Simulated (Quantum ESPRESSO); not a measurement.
# Counting the atoms in a cell of Cu₂SnHgSe₄

Cu₂SnHgSe₄ (space group I4̄2m, No. 121); a = 5.751 Å and c = 11.288 Å. The picture shows the structure after relaxing cell and atoms with PBEsol with D3(BJ) dispersion in Quantum ESPRESSO.

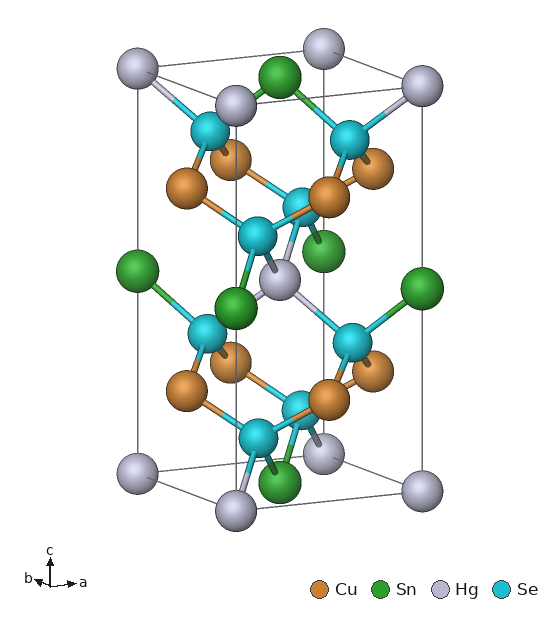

The picture shows more atoms than one cell owns: a corner is shared by eight cells, an edge by four and a face by two. That gives:

| element | place | drawn | share of each | atoms |
| --- | --- | --- | --- | --- |
| Cu | on a face | 8 | 1/2 | 4 |
| Sn | on an edge | 4 | 1/4 | 1 |
| Sn | on a face | 2 | 1/2 | 1 |
| Hg | at a corner | 8 | 1/8 | 1 |
| Hg | inside | 1 | 1 | 1 |
| Se | inside | 8 | 1 | 8 |

So the cell holds 4 Cu, 2 Sn, 2 Hg and 8 Se, which is two formula units of Cu₂SnHgSe₄.

Its volume is 373.33 Å³ and the atoms in it weigh 1524.56 u, so the density is 1524.56 × 1.6605 / 373.33 = 6.78 g/cm³.

Measured cost: 19 min on 4 MPI ranks of Arm Neoverse V2, shared host (Quantum ESPRESSO's pw.x, cell relaxation, PBEsol+D3(BJ), Cu2SnHgSe4, 8 atoms, k-mesh 6×6×6, cutoff 612.3 eV).

[This study's Quantum ESPRESSO runs used version 7.5.]
